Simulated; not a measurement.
## The vacancy V_P in BP (F-43m) at charge +3

How does the lattice of BP (F-43m) respond to V_P at charge +3, and which states lie at the filling edge? The model is a cell of 64 host atoms with 1 P taken out.

Main program and level: unnamed code; plane-wave PAW DFT, r2SCAN; relaxation and single points of a defect supercell at fixed charge in a uniform background.

### 1. Set-up

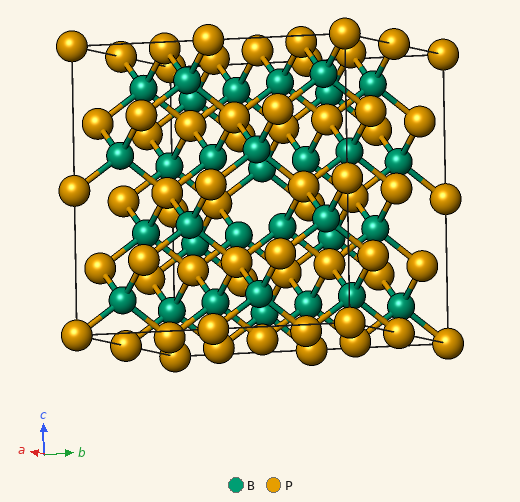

The starting structure, seen slightly off an axis (boron teal, phosphorus orange). Bonds to atoms that aren't drawn are left out. Some periodic images of atoms are drawn too.

The cell holds 63 atoms: 32 B and 31 P. Cell: a = 9.073 Å, b = 9.073 Å, c = 9.073 Å, α = 90.0°, β = 90.0°, γ = 90.0°. It derives from BP (space group F-43m). Nearest the centre at fractional (0.375, 0.375, 0.625): B26 at 1.96 Å, B41 at 1.96 Å, B12 at 1.96 Å, B56 at 1.96 Å, P14 at 3.21 Å, P13 at 3.21 Å, P15 at 3.21 Å, P7 at 3.21 Å. The cell carries charge +3.

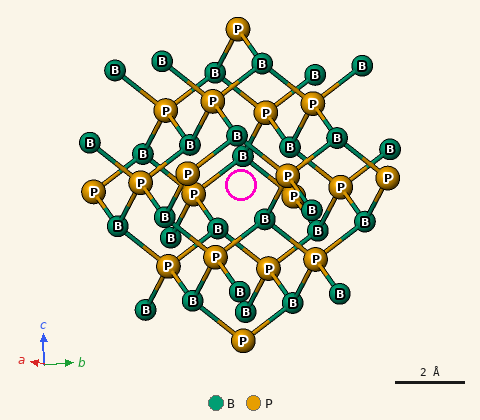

The atoms within 5 Å of the centre. A ring marks the centre wherever it is empty.

Coordinates:

```xyz
63
Lattice="9.0727 0.0000 0.0000 0.0000 0.0000 -9.0727 0.0000 9.0727 0.0000" Properties=species:S:1:pos:R:3 pbc="T T T"
B     0.0000    0.0000    0.0000
B     0.0000    2.2682   -2.2682
B     2.2682    2.2682    0.0000
B     2.2682    0.0000   -2.2682
P     1.1341    1.1341   -1.1341
P     1.1341    3.4023   -3.4023
P     3.4023    3.4023   -1.1341
P     3.4023    1.1341   -3.4023
B     0.0000    4.5364    0.0000
B     0.0000    6.8046   -2.2682
B     2.2682    6.8046    0.0000
B     2.2682    4.5364   -2.2682
P     1.1341    5.6705   -1.1341
P     1.1341    7.9386   -3.4023
P     3.4023    7.9386   -1.1341
B     0.0000    0.0000   -4.5364
B     0.0000    2.2682   -6.8046
B     2.2682    2.2682   -4.5364
B     2.2682    0.0000   -6.8046
P     1.1341    1.1341   -5.6705
P     1.1341    3.4023   -7.9386
P     3.4023    3.4023   -5.6705
P     3.4023    1.1341   -7.9386
B     0.0000    4.5364   -4.5364
B     0.0000    6.8046   -6.8046
B     2.2682    6.8046   -4.5364
B     2.2682    4.5364   -6.8046
P     1.1341    5.6705   -5.6705
P     1.1341    7.9386   -7.9386
P     3.4023    7.9386   -5.6705
P     3.4023    5.6705   -7.9386
B     4.5364    0.0000    0.0000
B     4.5364    2.2682   -2.2682
B     6.8046    2.2682    0.0000
B     6.8046    0.0000   -2.2682
P     5.6705    1.1341   -1.1341
P     5.6705    3.4023   -3.4023
P     7.9386    3.4023   -1.1341
P     7.9386    1.1341   -3.4023
B     4.5364    4.5364    0.0000
B     4.5364    6.8046   -2.2682
B     6.8046    6.8046    0.0000
B     6.8046    4.5364   -2.2682
P     5.6705    5.6705   -1.1341
P     5.6705    7.9386   -3.4023
P     7.9386    7.9386   -1.1341
P     7.9386    5.6705   -3.4023
B     4.5364    0.0000   -4.5364
B     4.5364    2.2682   -6.8046
B     6.8046    2.2682   -4.5364
B     6.8046    0.0000   -6.8046
P     5.6705    1.1341   -5.6705
P     5.6705    3.4023   -7.9386
P     7.9386    3.4023   -5.6705
P     7.9386    1.1341   -7.9386
B     4.5364    4.5364   -4.5364
B     4.5364    6.8046   -6.8046
B     6.8046    6.8046   -4.5364
B     6.8046    4.5364   -6.8046
P     5.6705    5.6705   -5.6705
P     5.6705    7.9386   -7.9386
P     7.9386    7.9386   -5.6705
P     7.9386    5.6705   -7.9386
```

Screening for the image-charge correction: ε∞ = 9.31, ε0 = 9.42, computed on the host (DFPT, PBEsol, on the r2SCAN cell), and a cell off the functional's own equilibrium shifts the ionic part.

The cell's shortest repeat is 9.1 Å.

Spin is on, and the cell's moment is fixed at 2 μB.

### 2. Geometry, r2SCAN

Random displacements of about 0.05 Å break the site symmetry at the start, so that the relaxation can reach a distorted minimum if there is one. Forces are taken at one point at (¼, ¼, ¼). The cell holds 3 electrons fewer than the neutral one, with a uniform background that keeps it neutral on the whole. The moment is locked at 2 μB to get this spin state; other moments, where tried, are runs of their own.

qp3_M2.relax/input.yaml

```yaml
crystal:
  lattice:
    - [4.53637082, 0.0, 0.0]
    - [0.0, 0.0, -4.53637082]
    - [0.0, 4.53637082, 0.0]
  atoms:
    - { symbol: B, position: [0.0, 0.0, 0.0] }
    - { symbol: B, position: [0.0, 0.5, 0.5] }
    - { symbol: B, position: [0.5, 0.0, 0.5] }
    - { symbol: B, position: [0.5, 0.5, 0.0] }
    - { symbol: P, position: [0.25, 0.25, 0.25] }
    - { symbol: P, position: [0.25, 0.75, 0.75] }
    - { symbol: P, position: [0.75, 0.25, 0.75] }
    - { symbol: P, position: [0.75, 0.75, 0.25] }
  supercell: [2, 2, 2]
  defects: [{ vacancy: 15 }]
total_charge: 3
basis:
  ecutwfc: 500
  xc_grid: 2
hamiltonian:
  xc: r2scan
  pseudopotentials: { kind: paw, paw: { folder: soft_1 } }
kpoints:
  mp_grid: { grid: [1, 1, 1], shift: [0.25, 0.25, 0.25] }
magnetization:
  spin_polarized: true
  initial_magnetization: 2
  spin_locking: { lock_magnetization: hard }
scf:
  occupations: { method: fixed }
  max_iter: 60
output:
  forces: true
  charged_corrections: { epsilon: 9.31, static_epsilon: 9.42 }
relax:
  f_tol: 0.02
  max_steps: 80
  random_displacement: { amplitude: 0.05, seed: 8450 }
checkpoint:
  write: "../qp3_M2.relax.run"
  compress: false
  write_wavefunctions: true
  write_every: 100000
```

On the command line:

```
$ dft run input.yaml --threads 4 --pin off --max-ram 7536MiB --backend cpu --events-out ev --progress --plain --runs-dir out
```

Numbers of over 12 decimals in the logs are rounded to 6 here.

Log:

```text
[... repeated set-up lines and file paths are left out, and long positions are rounded to six places ...]
Warning: This run holds its total moment fixed (magnetization.spin_locking.lock_magnetization: hard) and mixes its density by anderson or broyden (scf.mixing.algorithm, typed or taken by auto). [...]
Engine: dft, aarch64-unknown-linux-gnu
Pseudopotentials: kind: paw
Pseudopotential: B, paw, valence charge 3, recommended cutoff 500 eV (meta_gga), soft_1/B.paw
Pseudopotential: P, paw, valence charge 5, recommended cutoff 500 eV (meta_gga), soft_1/P.paw
Functional definition: r2SCAN
  parameter k0 = 0.174
  parameter k1 = 0.065
  parameter a1 = 4.9479
  exchange = r2scan_x(k0 = k0, k1 = k1, a1 = a1)
  correlation = r2scan_c
Crystal: 63 atoms, lattice volume = 746.819 Å³
Basis set: ecut = 500 eV, 18949 PW (Γ), exchange–correlation on 144×144×144 points (8 copies of the dense FFT grid, shifted against one another)
Bands: 188, of which v1, the nominal top of the filled ones, is band 124 counted from 1 (123 counted from 0)
Symmetry: 1 space group operations
k-points: 1
Non-local potential: B, projectors of the file, l = 0: 2, l = 1: 2, l = 2: 1
Non-local potential: P, projectors of the file, l = 0: 2, l = 1: 2, l = 2: 1
PAW form: soft (Blöchl's): semilocal exchange-correlation on the pseudo side does not see the compensation charge
PAW frozen core: B, regenerated for the run's functional (the file was generated under x = pbe(κ = 0.804, μ = 0.219515), c = pbe(β = 0.066725))
PAW frozen core: P, regenerated for the run's functional (the file was generated under x = pbe(κ = 0.804, μ = 0.219515), c = pbe(β = 0.066725))
PAW one-centre angular grid: B, 302 points (default); XC on 223 of its mesh's 2233 points in the sphere
PAW one-centre angular grid: P, 302 points (default); XC on 160 Gauss nodes
Initial density: superposition of atomic densities (chi_scale 0.1, normalization cell)
Starting moments: Σ|m| = 2 μB on 63 of 63 sites
Initial wavefunctions: pseudopotential atomic-orbital guess
Functional: x = r2scan, c = r2scan; τ floored in thin density (d = 2e-4 eV/Å³)
SCF iter   1: F=—  HF=-28604.696970 eV  |F-HF|=—  |Δ(HF+E_count)|=         —  Δρ=4.23e-2 (↑4.23e-2 ↓4.18e-2)  dr2=5.92e1  dr2_τ=1.51e0  dr2_m=2.80e-2  M=2.000 μB ∫|m|=2.002 μB  β_m=1.20  ethr=3.10e-3  ⟨swp⟩=5.0  Hψ=1346  notcnv=0  defer=120
preconditioner: auto → Resta (q_TF=auto, 2.270 Å⁻¹)  ε∞=4.5  [insulator: Δε(μ)=0.063 eV  Ē_g=11.469 eV  n_scr=146 (ndim 8)  ℏωp=21.4 eV  f_vac=0.000  ε∞_Penn≈4.5]
spin=Collinear: Resta preconditioning applied to the charge; magnetization (m = ρ↑ − ρ↓) channel mixes plain (no charge-response kernel on spin).
SCF iter   2: F=—  HF=-28596.875779 eV  |F-HF|=—  |Δ(HF+E_count)|=    7.82e0  Δρ=2.93e-2 (↑2.93e-2 ↓2.84e-2)  dr2=2.49e1  dr2_τ=5.79e-2  dr2_m=2.19e-2  M=2.000 μB ∫|m|=2.092 μB  β_m=1.20  ethr=3.10e-3  ⟨swp⟩=2.5  Hψ=580  notcnv=0  defer=123  κ⁻¹=1.0e0(r=1)
SCF iter   3: F=—  HF=-28593.457274 eV  |F-HF|=—  |Δ(HF+E_count)|=    3.42e0  Δρ=1.24e-2 (↑1.17e-2 ↓1.24e-2)  dr2=3.96e0  dr2_τ=1.63e-2  dr2_m=2.11e-2  M=2.000 μB ∫|m|=2.333 μB  β_m=1.20  ethr=3.10e-3  ⟨swp⟩=2.0  Hψ=516  notcnv=0  defer=124  κ⁻¹=1.0e-1(r=2)
SCF iter   4: F=—  HF=-28593.332474 eV  |F-HF|=—  |Δ(HF+E_count)|=   1.25e-1  Δρ=4.93e-3 (↑4.87e-3 ↓4.93e-3)  dr2=7.69e-1  dr2_τ=2.15e-3  dr2_m=1.32e-3  M=2.000 μB ∫|m|=2.176 μB  β_m=1.20  ethr=1.60e-3  ⟨swp⟩=3.0  Hψ=611  notcnv=0  defer=123  κ⁻¹=1.0e-2(r=3)
SCF iter   5: F=—  HF=-28593.301402 eV  |F-HF|=—  |Δ(HF+E_count)|=   3.11e-2  Δρ=1.58e-3 (↑1.54e-3 ↓1.58e-3)  dr2=6.76e-2  dr2_τ=4.28e-4  dr2_m=1.79e-3  M=2.000 μB ∫|m|=2.111 μB  β_m=1.20  ethr=3.10e-4  ⟨swp⟩=3.0  Hψ=463  notcnv=0  defer=124  κ⁻¹=2.2e-3(r=4)
SCF iter   6: F=—  HF=-28593.320537 eV  |F-HF|=—  |Δ(HF+E_count)|=   1.91e-2  Δρ=7.36e-4 (↑7.36e-4 ↓7.33e-4)  dr2=1.13e-2  dr2_τ=2.09e-4  dr2_m=9.00e-5  M=2.000 μB ∫|m|=2.135 μB  β_m=1.20  ethr=2.73e-5  ⟨swp⟩=2.5  Hψ=484  notcnv=0  defer=124  κ⁻¹=3.1e-4(r=5)
SCF iter   7: F=—  HF=-28593.324621 eV  |F-HF|=—  |Δ(HF+E_count)|=   4.08e-3  Δρ=4.34e-4 (↑4.34e-4 ↓4.16e-4)  dr2=2.79e-3  dr2_τ=7.35e-5  dr2_m=4.20e-5  M=2.000 μB ∫|m|=2.153 μB  β_m=1.20  ethr=4.57e-6  ⟨swp⟩=2.5  Hψ=484  notcnv=0  defer=124  κ⁻¹=6.2e-5(r=6)
SCF iter   8: F=—  HF=-28593.326948 eV  |F-HF|=—  |Δ(HF+E_count)|=   2.33e-3  Δρ=1.80e-4 (↑1.78e-4 ↓1.80e-4)  dr2=5.83e-4  dr2_τ=1.00e-5  dr2_m=5.66e-6  M=2.000 μB ∫|m|=2.150 μB  β_m=1.20  ethr=1.12e-6  ⟨swp⟩=2.0  Hψ=563  notcnv=0  defer=124  κ⁻¹=9.8e-6(r=7)
SCF iter   9: F=—  HF=-28593.327284 eV  |F-HF|=—  |Δ(HF+E_count)|=   3.36e-4  Δρ=5.67e-5 (↑4.58e-5 ↓5.67e-5)  dr2=5.29e-5  dr2_τ=4.52e-7  dr2_m=2.69e-6  M=2.000 μB ∫|m|=2.148 μB  β_m=1.20  ethr=2.35e-7  ⟨swp⟩=2.0  Hψ=478  notcnv=0  defer=124  κ⁻¹=2.6e-6(r=8)
SCF iter  10: F=—  HF=-28593.327321 eV  |F-HF|=—  |Δ(HF+E_count)|=   3.61e-5  Δρ=1.79e-5 (↑1.72e-5 ↓1.79e-5)  dr2=7.54e-6  dr2_τ=1.48e-7  dr2_m=3.10e-7  M=2.000 μB ∫|m|=2.148 μB  β_m=1.20  ethr=4.03e-9  ⟨swp⟩=5.0  Hψ=1166  notcnv=0  κ⁻¹=5.7e-7(r=8)
SCF iter  11: F=—  HF=-28593.327320 eV  |F-HF|=—  |Δ(HF+E_count)|=   1.92e-7  Δρ=9.35e-6 (↑9.35e-6 ↓8.55e-6)  dr2=2.13e-6  dr2_τ=7.14e-8  dr2_m=3.36e-8  M=2.000 μB ∫|m|=2.149 μB  β_m=1.20  ethr=3.04e-9  ⟨swp⟩=4.0  Hψ=966  notcnv=0  κ⁻¹=5.5e-7(r=8)
SCF iter  12: F=-28593.327320 eV  HF=-28593.327320 eV  |F-HF|=1.92e-8  |Δ(HF+E_count)|=   7.13e-7  Δρ=3.79e-6 (↑3.73e-6 ↓3.79e-6)  dr2=3.37e-7  dr2_τ=1.21e-8  dr2_m=1.15e-8  M=2.000 μB ∫|m|=2.148 μB  ethr=8.58e-10  ⟨swp⟩=3.0  Hψ=794  notcnv=0
SCF 1 converged in 12 iterations: F = -28593.327320 eV  dr2 = 3.37e-7
  greatest PAW one-centre occupation: 0.765 electrons in one spin orbital (limit 2), on the P atom at site 30 (counted from 0), in its partial waves of l = 0
relax step   1: F+E_penalty+E_count = -28593.32731964 eV  Δ(F+E_penalty+E_count) = +0.000e0 eV  max|allowed force component| = 2.033e0 eV/Å  Δτ_max = 0.0000 Å  (12 SCF iters, dr2 threshold 1.00e-5 eV, accepted)
[... the SCF cycles and remarks between the steps are left out from here to the last step ...]
relax step   2: F+E_penalty+E_count = -28594.86581652 eV  Δ(F+E_penalty+E_count) = -1.538e0 eV  max|allowed force component| = 8.575e-1 eV/Å  Δτ_max = 0.1424 Å  (8 SCF iters, dr2 threshold 1.00e-4 eV, accepted)
relax step   3: F+E_penalty+E_count = -28595.36977844 eV  Δ(F+E_penalty+E_count) = -5.040e-1 eV  max|allowed force component| = 7.319e-1 eV/Å  Δτ_max = 0.0512 Å  (21 SCF iters, dr2 threshold 4.60e-5 eV, accepted)
[...]
SCF iter   1: F=—  HF=-28595.684388 eV  |F-HF|=—  |Δ(HF+E_count)|=         —  Δρ=9.00e-5 (↑2.85e-5 ↓9.00e-5)  dr2=9.10e-5  dr2_τ=3.68e-6  dr2_m=8.91e-6  M=2.000 μB ∫|m|=2.248 μB  β_m=1.20  ethr=2.64e-7  ⟨swp⟩=4.0  Hψ=735  notcnv=0  defer=124
SCF iter   2: F=—  HF=-28595.684932 eV  |F-HF|=—  |Δ(HF+E_count)|=   5.44e-4  Δρ=6.07e-5 (↑3.90e-5 ↓6.07e-5)  dr2=6.80e-5  dr2_τ=1.04e-7  dr2_m=1.03e-6  M=2.000 μB ∫|m|=2.248 μB  β_m=1.20  ethr=3.67e-8  ⟨swp⟩=2.0  Hψ=569  notcnv=0  defer=119  κ⁻¹=1.0e0(r=1)
SCF iter   3: F=—  HF=-28595.684920 eV  |F-HF|=—  |Δ(HF+E_count)|=   1.25e-5  Δρ=2.95e-5 (↑2.95e-5 ↓1.82e-5)  dr2=1.29e-5  dr2_τ=4.43e-8  dr2_m=2.56e-7  M=2.000 μB ∫|m|=2.248 μB  β_m=1.20  ethr=2.74e-8  ⟨swp⟩=2.0  Hψ=512  notcnv=0  defer=119  κ⁻¹=1.6e-1(r=2)
SCF iter   4: F=—  HF=-28595.684919 eV  |F-HF|=—  |Δ(HF+E_count)|=   6.16e-7  Δρ=1.02e-5 (↑1.02e-5 ↓4.84e-6)  dr2=1.18e-6  dr2_τ=4.81e-9  dr2_m=1.82e-7  M=2.000 μB ∫|m|=2.248 μB  β_m=1.20  ethr=5.20e-9  ⟨swp⟩=2.5  Hψ=481  notcnv=0  defer=119  κ⁻¹=1.8e-2(r=3)
SCF iter   5: F=—  HF=-28595.684920 eV  |F-HF|=—  |Δ(HF+E_count)|=   8.52e-7  Δρ=4.42e-6 (↑2.62e-6 ↓4.42e-6)  dr2=2.12e-7  dr2_τ=7.47e-10  dr2_m=1.95e-8  M=2.000 μB ∫|m|=2.248 μB  β_m=1.20  ethr=4.76e-10  ⟨swp⟩=3.0  Hψ=602  notcnv=0  defer=119  κ⁻¹=2.0e-3(r=4)
SCF iter   6: F=—  HF=-28595.684920 eV  |F-HF|=—  |Δ(HF+E_count)|=   1.51e-7  Δρ=1.25e-6 (↑1.21e-6 ↓1.25e-6)  dr2=2.54e-8  dr2_τ=1.03e-10  dr2_m=4.34e-10  M=2.000 μB ∫|m|=2.248 μB  β_m=1.20  ethr=4.03e-11  ⟨swp⟩=5.0  Hψ=1180  notcnv=0  κ⁻¹=5.2e-4(r=5)
SCF iter   7: F=-28595.684920 eV  HF=-28595.684920 eV  |F-HF|=1.58e-9  |Δ(HF+E_count)|=   1.03e-8  Δρ=6.54e-7 (↑6.54e-7 ↓6.20e-7)  dr2=8.72e-9  dr2_τ=2.22e-11  dr2_m=8.94e-11  M=2.000 μB ∫|m|=2.248 μB  ethr=1.03e-11  ⟨swp⟩=3.0  Hψ=744  notcnv=0
SCF 11 converged in 7 iterations: F = -28595.684920 eV  dr2 = 8.72e-9
relax step  11: F+E_penalty+E_count = -28595.68492023 eV  Δ(F+E_penalty+E_count) = -2.176e-5 eV  max|allowed force component| = 5.211e-3 eV/Å  Δτ_max = 0.0006 Å  (7 SCF iters, accepted)
NSCF: frozen V_eff on 1 k-points
the band table was solved once a step of the walk had ended and its energy, with any forces and stress, was formed, with the checks that follow a solve (2280 applications of the Hamiltonian). They found nothing against the state; [...]
iter 1 solved again at ethr=3.52e-12 eV; its pass at ethr=3.10e-3 eV (dr2=8.74e-9 eV) is discarded
SCF iter   1: F=—  HF=-28595.684920 eV  |F-HF|=—  |Δ(HF+E_count)|=         —  Δρ=6.54e-7 (↑6.54e-7 ↓6.21e-7)  dr2=8.74e-9  dr2_τ=2.24e-11  dr2_m=8.93e-11  M=2.000 μB ∫|m|=2.248 μB  β_m=1.20  ethr=3.52e-12  ⟨swp⟩=1.0  Hψ=1050  notcnv=0
SCF iter   2: F=-28595.684920 eV  HF=-28595.684920 eV  |F-HF|=1.00e-9  |Δ(HF+E_count)|=   1.33e-9  Δρ=4.82e-7 (↑4.82e-7 ↓4.68e-7)  dr2=4.87e-9  dr2_τ=9.16e-12  dr2_m=9.70e-12  M=2.000 μB ∫|m|=2.248 μB  ethr=3.52e-12  ⟨swp⟩=2.0  Hψ=631  notcnv=0
SCF 12 converged in 2 iterations: F = -28595.684920 eV  dr2 = 4.87e-9
NSCF: frozen V_eff on 1 k-points
the band table was solved once a step of the walk had ended and its energy, with any forces and stress, was formed, with the checks that follow a solve (1340 applications of the Hamiltonian). They found nothing against the state; [...]
SCF converged after 2 iterations
Stability not checked: this state was not tested for a lower state beside it, because the mixer in use, unlike msr1, does not test its closes by its own steps (another_mixer; see scf.mixing.algorithm and scf.lower_state_search)
Magnetization: 2.0000 μB (125.0000 up, 123.0000 down)
Absolute magnetization: 2.2528 μB (∫|ρ↑−ρ↓|, with the PAW one-centre terms)
Spin contamination: 0.0224 ħ² per cell (⟨S²⟩ above its minimum at these occupations)
Per-site moments (μB) at R_I (Å): [(0.00928886, 0.807439), (0.020900, 0.805010), (0.024332, 0.805320), [... 60 left out ...]
Free energy (F): -28595.684920 eV
Harris-Foulkes:  -28595.684920 eV  (|F-HF|=1.00e-9)
Internal energy: -28595.684920 eV  (E = F + TS)
E sigma→0 (E₀):  -28595.684920 eV
Fermi energy:    8.278337 (↑ 8.278337, ↓ 8.236536) eV
--- Per-component energies (eV) ---
  E_band       = 504.257360
  E_kinetic    = 3726.562966
  E_local      = -2236.991257  (includes V_loc(G=0)·N_el)
  E_nonlocal   = 1210.025826
  E_hartree    = 668.850588
  E_xc         = -3141.735534
  E_vxc        = -3368.398671  (∫ρ·V_xc dr)
  E_paw        = -20091.810332  (= ΣΔE_a)
  E_vpaw       = -317.473385  (= ΣTr[D̂ρ^β])
  E_aug_tail   = 0.000009  (compensation charges beyond the density's cutoff)
  E_vtau       = 152.830710  (kinetic-family band-sum trace: ∫τ·v_τ [+ j·A + Jᵃ·Aᵃ] dr)
  E_ewald      = -8727.180925
  E_core_change = -3.406261  (= ΣΔE_core)
  E_smearing   = -0.000000  (= −TS)
  E_closure    = 0.000000  (closes the sum)
  E_deformation_potential = 47.762260  (in the stress; not in F)
  Σ components = -28595.684920   (vs F -28595.684920, Δ=0.00e0)
--- Forces (eV/Å), atoms counted from 1 ---
  atom   1  B      0.00014111    -0.00218568    -0.00016761
  atom   2  B     -0.00058354    -0.00234494    -0.00098305
  [... 4 atoms left out ...]
  atom   7  P     -0.00122201    -0.00036203     0.00182603
  [... 4 atoms left out ...]
  atom  12  B     -0.00062607     0.00246516    -0.00093917
  atom  13  P      0.00277400     0.00524307    -0.00340361
  atom  14  P     -0.00128874     0.00065426     0.00050066
  atom  15  P     -0.00053018     0.00097691     0.00024560
  [... 10 atoms left out ...]
  atom  26  B     -0.00095757     0.00021162    -0.00001023
  [... 1 atom left out ...]
  atom  28  P     -0.00121114    -0.00044049     0.00079420
  [... 12 atoms left out ...]
  atom  41  B      0.00082659    -0.00073922     0.00107049
  [... 2 atoms left out ...]
  atom  44  P     -0.00159004    -0.00078756    -0.00041942
  [... 11 atoms left out ...]
  atom  56  B      0.00234962    -0.00349674    -0.00175114
  [... 7 atoms left out ...]
  max |Σ_I F_I| component: 3.04e-3 eV/Å
--- Charged-cell corrections in eV (Makov–Payne, q = +3.000 e, ε = 9.420) ---
  F (periodic)     = -28595.684920  (uncorrected; the corrections below are reported, never added to it)
  E_corr1          = +2.151195  (monopole, q²α_M/2εL)
  F Makov-Payne    = -28593.533725  (F + E_corr1; no measured alignment; for a localised charge, not one spread in a band: unchecked)
  no potential alignment in this run, which stands beside a crystal: run the host's input off dft write-host-input, and read the two finished runs by dft place-levels (neither reads a slab, a wire or a sheet, whose cell leaves a vacuum)
--- Band table (eV) ---
  k-point 0 ↑: bands = ["-7.0141", "-6.2894", "-6.2892", "-6.1551", [... 180 left out ...] "15.0356", "15.0987", "15.1201", "15.3216"]
  k-point 0 ↓: bands = ["-6.9794", "-6.2540", "-6.2520", "-6.1176", [... 180 left out ...] "15.0730", "15.1555", "15.1642", "15.3553"]
--- Relaxed structure (11 steps of the walk, 9 accepted, 0 SCFs on fresh bases) ---
  F+E_penalty+E_count = -28595.68492023 eV   max|allowed force component| = 5.211e-3 eV/Å
  atoms:
    - { symbol: B, position: [-0.001231, -0.000581, 0.000480] }
    - { symbol: B, position: [-0.002270, 0.247866, 0.249161] }
    [... 4 atoms left out ...]
    - { symbol: P, position: [0.377966, 0.123482, 0.374114] }
    [... 4 atoms left out ...]
    - { symbol: B, position: [0.227432, 0.227811, 0.478529] }
    - { symbol: P, position: [0.123530, 0.123104, 0.627231] }
    - { symbol: P, position: [0.124279, 0.372104, 0.875109] }
    - { symbol: P, position: [0.372064, 0.124459, 0.874547] }
    [... 10 atoms left out ...]
    - { symbol: B, position: [0.232416, 0.516500, 0.767105] }
    [... 1 atom left out ...]
    - { symbol: P, position: [0.124199, 0.624594, 0.622813] }
    [... 12 atoms left out ...]
    - { symbol: B, position: [0.516798, 0.232608, 0.766857] }
    [... 2 atoms left out ...]
    - { symbol: P, position: [0.625053, 0.124002, 0.622658] }
    [... 11 atoms left out ...]
    - { symbol: B, position: [0.516694, 0.516142, 0.483387] }
    [... 7 atoms left out ...]
```

Wall time 5.7 min (4 threads of Arm Neoverse V1, shared host); peak memory 2.4 GiB.

[end of part 1 of 2]

[Logs are printed without paths, hosts, clocks, repeated set-up lines and the standing remarks that a program may print on its own settings, such as how far it seeks lower states.]

[Hosts, paths, dates, database ids (printed as entryN), source tags and the programs' standing remarks are cut or masked in the printed files.]

[A defect's name tells the site on which it was built; relaxed atoms can leave that site.]

[For some hosts the program warned that the k-mesh of the response run may be too coarse for force constants and the static dielectric constant; such warnings are not shown here.]
